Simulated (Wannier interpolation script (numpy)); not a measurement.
# Berry curvature of MnPt₃

MnPt₃ in the cubic space group Pm3̄m; a = 3.900 Å. The curvature comes from a PBE run with spin–orbit coupling in Quantum ESPRESSO, interpolated by Wannier functions on 4 × 4 × 4 k-points. The map shows the x component of the Berry curvature of the filled states on the plane through Γ at right angles to y, over one repeat of the reciprocal lattice. x, y and z run along the cube edges. The majority spins point along [1 1 1]; turning them round would reverse the colours.

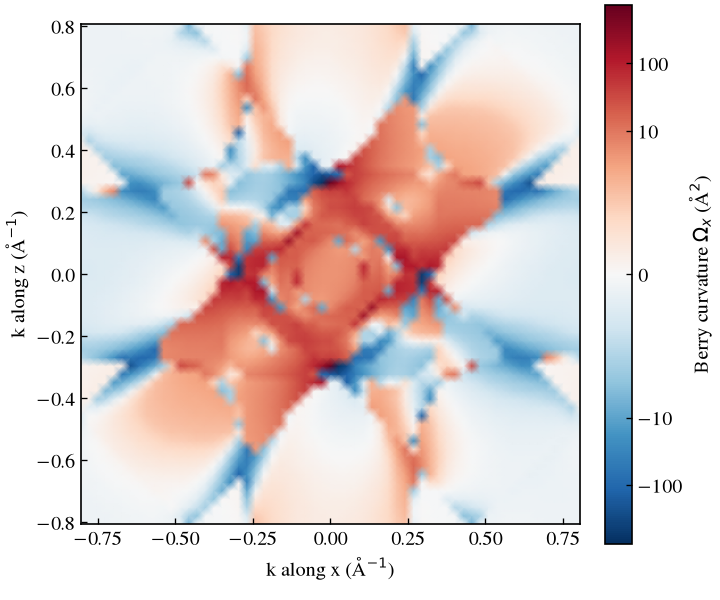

The curvature is very uneven: 3 % of the points hold half of its total size. Sampled on 61 × 61 points, the values run from −666 to 729 Å², and the colour scale is logarithmic away from zero. The points lie 0.027 Å⁻¹ apart; finer structure doesn't show, so thin lines can break up into dashes, and the extremes depend on the spacing. Large values arise where a filled and an empty band nearly touch. Sums over the zone, such as the Hall conductivity, therefore need dense meshes.

Unless a measurement is named, the values are calculated.

Wall times in the study that this comes from, which may hold more runs than are used here (PBE, spin-orbit, MnPt3, 4 atoms, cutoff 1115.7 eV), on shared hosts:

| program | run | k-mesh | hardware | wall time |
| --- | --- | --- | --- | --- |
| Quantum ESPRESSO's pw.x | SCF | 6×6×6 | 8 MPI ranks of Arm Neoverse N1 | 4.6 min |
| Quantum ESPRESSO's pw.x | states at fixed density | 4×4×4 | 8 MPI ranks of Arm Neoverse N1 | 12 min |
| Wannier interpolation script | sums over meshes up to 64×64×64 | 4×4×4 | 8 threads of Arm Neoverse N1 | 5.2 min |

Each time is that of one step. Some steps read the files of earlier runs, which need not all be listed here.
